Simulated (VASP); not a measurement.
Co: single-point calculation (part 1 of 2)

The run: single-point calculation of Co (slab, 5 atoms in the cell). Method and program: Kohn-Sham DFT of a periodic cell, PBE, VASP PAW PBE potentials, minimal, spin-polarised (VASP 6.6.1).

The structure derives from a Materials Project entry. It belongs to a series of runs on one base structure; here: scf = ALGO=Fast IMIX=4 AMIX=0.4 BMIX=1.0 MAXMIX=-45 NELMDL=-5 EDIFF=1e-06 NELM=80 AMIX_MAG=1.6 BMIX_MAG=1.0 empty=12; the (0 0 1) slab of Co, cut from the database cell, not relaxed.

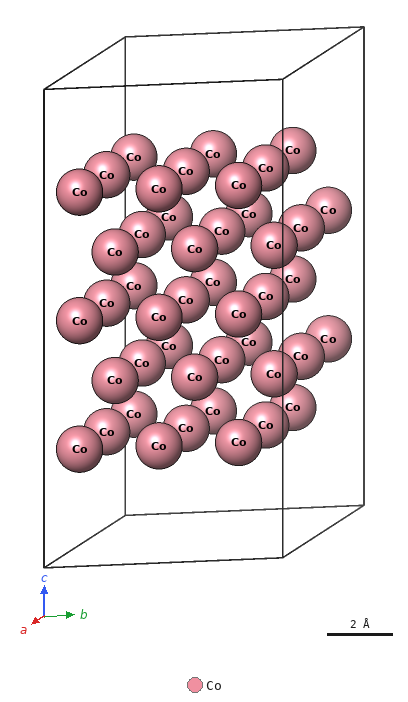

*The structure (spheres-only view of the 3 × 3 repeat of the cell, with the vacuum cut short, seen slightly off an axis).*

**INCAR**
```
PREC     = Accurate       # precision mode
ENCUT    = 500            # plane-wave cutoff, eV
EDIFF    = 1E-6           # SCF threshold, eV
ISMEAR   = 0              # smearing method
SIGMA    = 0.05           # smearing width, eV
LREAL    = False          # projectors in reciprocal space
LASPH    = True           # aspherical terms in the spheres
NELM     = 80             # most SCF steps
ALGO     = Fast           # electronic algorithm
ISIF     = 2              # what is computed and relaxed
LWAVE    = False          # write WAVECAR
LCHARG   = False          # write CHGCAR
ISPIN    = 2              # spin polarisation
MAGMOM   = 2 2 2 2 2      # initial moments
LORBIT   = 11             # projections on sites
LMAXMIX  = 4              # l up to which the mixer works
LDIPOL   = True         
IDIPOL   = 3            
DIPOL    = 0.5 0.5 0.499
GGA      = PE             # functional
NBANDS   = 34             # bands
IMIX     = 4            
AMIX     = 0.4          
BMIX     = 1.0          
MAXMIX   = -45          
NELMDL   = -5           
AMIX_MAG = 1.6          
BMIX_MAG = 1.0
```

**KPOINTS**
```
Automatic mesh
0
Gamma
  8 8 1
```

**POSCAR**
```
Co
1.0
    2.4873648738      0.0000000000      0.0000000000
   -1.2436824369      2.1541211692      0.0000000000
    0.0000000000      0.0000000000     23.1265790068
Co
5
Direct
    0.6666666700      0.3333333400      0.3243021805
    0.3333333300      0.6666666600      0.4086859779
    0.6666666700      0.3333333400      0.5000000000
    0.3333333300      0.6666666600      0.5843837973
    0.6666666700      0.3333333400      0.6756978195
```

Run as:
```bash
cat potpaw_PBE.64/Co/POTCAR > POTCAR
mpirun -np 1 vasp_std > vasp.out
```

**OSZICAR**
```
N       E                     dE             d eps       ncg     rms          rms(c)
DAV:   1     0.328175492417E+03    0.32818E+03   -0.19512E+04  1360   0.140E+03
DAV:   2    -0.159071343948E+02   -0.34408E+03   -0.32261E+03  1360   0.310E+02
DAV:   3    -0.383201787727E+02   -0.22413E+02   -0.21001E+02  1456   0.115E+02
DAV:   4    -0.386899782480E+02   -0.36980E+00   -0.36850E+00  1478   0.159E+01
DAV:   5    -0.387023415883E+02   -0.12363E-01   -0.12363E-01  2056   0.189E+00    0.230E+01
RMM:   6    -0.526363003575E+02   -0.13934E+02   -0.54572E+01  1531   0.700E+01    0.463E+01
RMM:   7    -0.683676557431E+02   -0.15731E+02   -0.15780E+01  1533   0.329E+01    0.566E+01
RMM:   8    -0.630492251765E+02    0.53184E+01   -0.55273E+00  1533   0.183E+01    0.621E+01
RMM:   9    -0.380124395223E+02    0.25037E+02   -0.55792E+00  1544   0.209E+01    0.348E+01
RMM:  10    -0.347895664278E+02    0.32229E+01   -0.78870E+00  1573   0.243E+01    0.252E+01
RMM:  11    -0.339342698550E+02    0.85530E+00   -0.26826E+00  1533   0.152E+01    0.234E+01
RMM:  12    -0.373330074383E+02   -0.33987E+01   -0.28750E+00  1563   0.151E+01    0.348E+01
RMM:  13    -0.324623783110E+02    0.48706E+01   -0.12190E+00  1518   0.106E+01    0.160E+01
RMM:  14    -0.318727569172E+02    0.58962E+00   -0.41166E-01  1513   0.550E+00    0.104E+01
RMM:  15    -0.322429621466E+02   -0.37021E+00   -0.30333E-01  1578   0.318E+00    0.704E+00
RMM:  16    -0.325692830931E+02   -0.32632E+00   -0.18943E-01  1563   0.268E+00    0.757E+00
RMM:  17    -0.325053593115E+02    0.63924E-01   -0.89964E-02  1573   0.158E+00    0.635E+00
RMM:  18    -0.327647162106E+02   -0.25936E+00   -0.77113E-01  2019   0.484E+00    0.354E+00
RMM:  19    -0.329892724978E+02   -0.22456E+00   -0.24138E-01  1686   0.221E+00    0.395E+00
RMM:  20    -0.330456876382E+02   -0.56415E-01   -0.19095E-01  1650   0.176E+00    0.254E+00
RMM:  21    -0.332265718293E+02   -0.18088E+00   -0.83823E-02  1618   0.148E+00    0.210E+00
RMM:  22    -0.333252422644E+02   -0.98670E-01   -0.72030E-02  1658   0.108E+00    0.181E+00
RMM:  23    -0.333651550232E+02   -0.39913E-01   -0.12103E-02  1565   0.589E-01    0.171E+00
RMM:  24    -0.334099080085E+02   -0.44753E-01   -0.13325E-02  1615   0.492E-01    0.130E+00
RMM:  25    -0.335219968575E+02   -0.11209E+00   -0.71643E-02  1844   0.102E+00    0.908E-01
RMM:  26    -0.335694792363E+02   -0.47482E-01   -0.18799E-02  1659   0.510E-01    0.891E-01
RMM:  27    -0.336149321773E+02   -0.45453E-01   -0.18111E-02  1680   0.470E-01    0.829E-01
RMM:  28    -0.336366447818E+02   -0.21713E-01   -0.10641E-02  1648   0.327E-01    0.562E-01
RMM:  29    -0.336450849487E+02   -0.84402E-02   -0.35425E-03  1594   0.216E-01    0.487E-01
RMM:  30    -0.336520487326E+02   -0.69638E-02   -0.18653E-03  1605   0.137E-01    0.382E-01
RMM:  31    -0.336564328581E+02   -0.43841E-02   -0.10606E-03  1613   0.109E-01    0.287E-01
RMM:  32    -0.336598005051E+02   -0.33676E-02   -0.54603E-04  1614   0.964E-02    0.202E-01
RMM:  33    -0.336636118358E+02   -0.38113E-02   -0.40343E-04  1614   0.788E-02    0.124E-01
RMM:  34    -0.336671970335E+02   -0.35852E-02   -0.30504E-04  1630   0.590E-02    0.889E-02
RMM:  35    -0.336698488736E+02   -0.26518E-02   -0.13949E-04  1616   0.407E-02    0.572E-02
RMM:  36    -0.336713479043E+02   -0.14990E-02   -0.71979E-05  1574   0.262E-02    0.329E-02
RMM:  37    -0.336721565587E+02   -0.80865E-03   -0.40255E-05  1511   0.211E-02    0.192E-02
RMM:  38    -0.336724189563E+02   -0.26240E-03   -0.11900E-05  1243   0.117E-02    0.137E-02
RMM:  39    -0.336726487887E+02   -0.22983E-03   -0.47254E-06  1121   0.923E-03    0.134E-02
RMM:  40    -0.336729956507E+02   -0.34686E-03   -0.88142E-06  1165   0.815E-03    0.139E-02
RMM:  41    -0.336732213243E+02   -0.22567E-03   -0.61805E-06  1137   0.572E-03    0.156E-02
RMM:  42    -0.336733591013E+02   -0.13778E-03   -0.32695E-06  1078   0.458E-03    0.131E-02
RMM:  43    -0.336734291534E+02   -0.70052E-04   -0.18920E-06  1021   0.327E-03    0.718E-03
RMM:  44    -0.336734437991E+02   -0.14646E-04   -0.20398E-07   887   0.239E-03    0.314E-03
RMM:  45    -0.336734499301E+02   -0.61310E-05   -0.10589E-07   775   0.166E-03    0.193E-03
RMM:  46    -0.336734561545E+02   -0.62243E-05   -0.15112E-07   800   0.164E-03    0.154E-03
RMM:  47    -0.336734590444E+02   -0.28899E-05   -0.51917E-08   501   0.975E-04    0.162E-03
RMM:  48    -0.336734595899E+02   -0.54552E-06   -0.18940E-08   385   0.870E-04
   1 F= -.33673460E+02 E0= -.33669249E+02  d E =-.842095E-02  mag=     8.1591
```

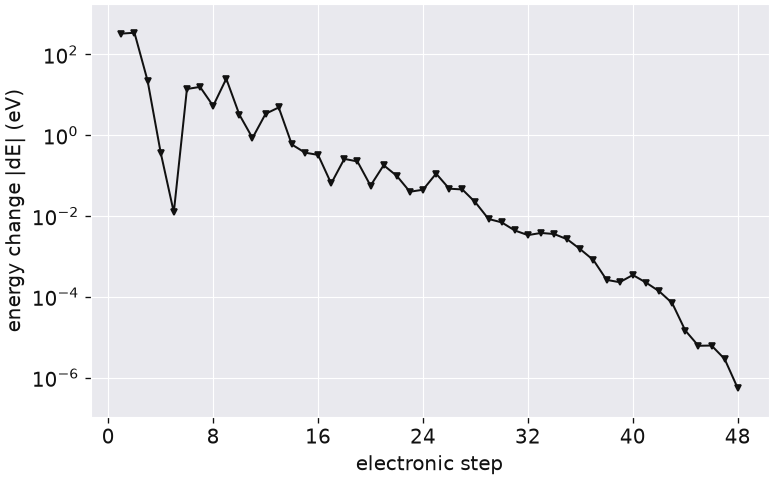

*Convergence of the self-consistent field: energy change |dE| against the electronic step.*

It takes 48 electronic steps. The density is held fixed in the first few steps, and dE rises again when its update begins.

**Parts of OUTCAR**
```
PREC = Accurate
   ENCUT = 500
   EDIFF = 1E-6
   ISMEAR = 0
   LREAL = False
   LASPH = True
   NELM = 80
   ISIF = 2
   ISPIN = 2
   LORBIT = 11
   GGA = PE
   IMIX = 4
   AMIX = 0.4
   NELMDL = -5
   AMIX_MAG = 1.6

 Found     10 irreducible k-points:

 Following reciprocal coordinates:
            Coordinates               Weight
  0.000000  0.000000  0.000000      1.000000
  0.125000  0.000000  0.000000      6.000000
  0.250000  0.000000  0.000000      6.000000
  0.375000 -0.000000  0.000000      6.000000
  0.500000  0.000000  0.000000      3.000000
  0.125000  0.125000  0.000000      6.000000
   k-points           NKPTS =     10   k-points in BZ     NKDIM =     10   number of bands    NBANDS=     34
   number of dos      NEDOS =    301   number of ions     NIONS =      5
   total plane-waves  NPLWV =  58320
   dimension x,y,z NGX =    18 NGY =   18 NGZ =  180
   dimension x,y,z NGXF=    36 NGYF=   36 NGZF=  360
   ions per type =               5
   NGX,Y,Z   is equivalent  to a cutoff of  12.03, 12.03, 12.94 a.u.
   NGXF,Y,Z  is equivalent  to a cutoff of  24.06, 24.06, 25.88 a.u.
 SYSTEM =  unknown system
   PREC   = accura    normal or accurate (medium, high low for compatibility)
   ISTART =      0    job   : 0-new  1-cont  2-samecut
   ICHARG =      2    charge: 1-file 2-atom 10-const
   ISPIN  =      2    spin polarized calculation?
   LNONCOLLINEAR =      F non collinear calculations
   LSORBIT =      F    spin-orbit coupling
   LASPH  =      T    aspherical Exc in radial PAW
   ENCUT  =  500.0 eV  36.75 Ry    6.06 a.u.   4.54  4.54 42.17*2*pi/ulx,y,z
   NELM   =     80;   NELMIN=  2; NELMDL= -5     # of ELM steps
   EDIFF  = 0.1E-05   stopping-criterion for ELM
   LREAL  =      F    real-space projection
   EDIFFG = 0.1E-04   stopping-criterion for IOM
   NSW    =      0    number of steps for IOM
   IBRION =     -1    ionic relax: 0-MD 1-quasi-New 2-CG
   NFREE  =      0    steps in history (QN), initial steepest desc. (CG)
   ISIF   =      2    stress and relaxation
   ISYM   =      2    0-nonsym 1-usesym 2-fastsym
   POTIM  = 0.5000    time-step for ionic-motion
   TEBEG  =    0.0;   TEEND  =   0.0 temperature during run
   PSTRESS=    0.0 pullay stress
   NELECT =      45.0000    total number of electrons
   NUPDOWN=      -1.0000    fix difference up-down
   EMIN   =  10.00;   EMAX   =-10.00  energy-range for DOS
   EFERMI =   0.00;   METHOD = LEGACY
   ISMEAR =     0;   SIGMA  =   0.05  broadening in eV -4-tet -1-fermi 0-gaus
   EFERMI_NEDOS =   21; number of points for ismear=-14 and -15
   IALGO  =     68    algorithm
   IMIX   =      4    mixing-type and parameters
     AMIX     =   0.40;   BMIX     =  1.00
     AMIX_MAG =   1.60;   BMIX_MAG =  1.00
  volume/ion in A,a.u.               =      24.78       167.24
  Fermi-wavevector in a.u.,A,eV,Ry     =   1.167989  2.207179 18.561037  1.364198
  Thomas-Fermi vector in A             =   2.304482
   LORBIT       =     11    0 simple, 1 ext, 2 COOP (PROOUT), +10 PAW based schemes
   GGA     = PE    functional components
   LHFCALC =     F    Hartree Fock is set to
   AEXX    =    0.0000 exact exchange contribution
   IVDW    =     0    specifies the selected vdW correction
   LEPSILON=     F    determine dielectric tensor
   LRPA    =     F    only Hartree local field effects (RPA)
 spin polarized calculation
 RMM-DIIS sequential band-by-band and
 Gauss-broadening in eV      SIGMA  =   0.05
  energy-cutoff  :      500.00
  volume of cell :      123.91
 maximum number of plane-waves:      3203
   NGX =  9   NGY =  9   NGZ = 85

 number of electron      45.0000000 magnetization      10.0000000

 dipolmoment           0.000000      0.000000     -0.000190 electrons x Angstroem

 number of electron      45.0000013 magnetization       8.1590359

 dipolmoment           0.000000      0.000000      0.002175 electrons x Angstroem

 Free energy of the ion-electron system (eV)
  ---------------------------------------------------
  ext. energy  EPLUGINS =         0.00000000
  ---------------------------------------------------
  free energy    TOTEN  =       -33.67345959 eV

  energy without entropy =      -33.66503864  energy(sigma->0) =      -33.66924911

 E-fermi :   1.8356     XC(G=0):  -6.7085     alpha+bet : -7.7613

 val. band max:        1.8058776664   @ k =   0.1250   0.0000   0.0000
 cond. band min:       1.8463042387   @ k =   0.3750   0.1250   0.0000
 fundamental gap:      0.0404265723
 Fermi energy:         1.8355667524

 spin component 1

 k-point     1 :       0.0000    0.0000    0.0000
  band No.  band energies     occupation
      1      -6.7725      1.00000
      2      -5.8538      1.00000
      3      -4.5569      1.00000
      4      -3.5810      1.00000
      5      -3.3381      1.00000
      6      -1.2062      1.00000
      7      -0.9543      1.00000
      8      -0.9048      1.00000
      9      -0.8601      1.00000
     10      -0.8601      1.00000
     11      -0.8323      1.00000
     12      -0.8323      1.00000
     13      -0.6963      1.00000
     14      -0.6963      1.00000
     15      -0.5540      1.00000
     16      -0.5540      1.00000
     17      -0.4739      1.00000
     18      -0.4739      1.00000
     19      -0.3486      1.00000
     20       0.0297      1.00000
     21       0.0297      1.00000
     22       0.3129      1.00000
     23       0.3129      1.00000
     24       0.6162      1.00000
     25       0.6162      1.00000
     26       0.8608      1.00000
     27       0.8608      1.00000
     28       0.9470      1.00000
     29       0.9470      1.00000
     30       1.2485      1.00000
     31       1.9594      0.00023
     32       6.3858      0.00000
     33       6.7143      0.00000
     34       9.5146      0.00000

 k-point     2 :       0.1250    0.0000    0.0000
  band No.  band energies     occupation
      1      -6.2374      1.00000
      2      -5.3442      1.00000
      3      -4.0848      1.00000
      4      -3.1545      1.00000
      5      -2.9910      1.00000
      6      -1.3962      1.00000
      7      -1.2196      1.00000
      8      -1.0934      1.00000
      9      -1.0185      1.00000
     10      -0.9259      1.00000
     11      -0.7778      1.00000
     12      -0.7522      1.00000
     13      -0.6591      1.00000
     14      -0.6215      1.00000
     15      -0.5473      1.00000
     16      -0.4908      1.00000
     17      -0.4701      1.00000
     18      -0.3866      1.00000
     19      -0.2511      1.00000
     20      -0.1774      1.00000
     21      -0.0242      1.00000
     22      -0.0044      1.00000
     23       0.2468      1.00000
     24       0.2672      1.00000
     25       0.5772      1.00000
     26       0.5893      1.00000
     27       0.8691      1.00000
     28       0.9877      1.00000
     29       1.2405      1.00000
     30       2.4148      0.00000
     31       3.3881      0.00000
     32       6.8619      0.00000
     33       7.2306      0.00000
     34       8.0912      0.00000

 k-point     3 :       0.2500    0.0000    0.0000
  band No.  band energies     occupation
      1      -4.8129      1.00000
      2      -4.0835      1.00000
      3      -3.1272      1.00000
      4      -2.4488      1.00000
      5      -2.4047      1.00000
      6      -1.8981      1.00000
      7      -1.6372      1.00000
      8      -1.4707      1.00000
      9      -1.3427      1.00000
     10      -1.0452      1.00000
     11      -0.9790      1.00000
     12      -0.7516      1.00000
     13      -0.6179      1.00000
     14      -0.5312      1.00000
     15      -0.5278      1.00000
     16      -0.4362      1.00000
     17      -0.3649      1.00000
     18      -0.0932      1.00000
     19       0.0511      1.00000
     20       0.0918      1.00000
     21       0.2740      1.00000
     22       0.2922      1.00000
     23       0.3392      1.00000
     24       0.4394      1.00000
     25       0.6014      1.00000
     26       0.8900      1.00000
     27       0.9777      1.00000
     28       1.0535      1.00000
     29       2.2813      0.00000
     30       4.1047      0.00000
     31       5.6725      0.00000
     32       8.2316      0.00000
     33       8.7747      0.00000
     34       9.3702      0.00000
```
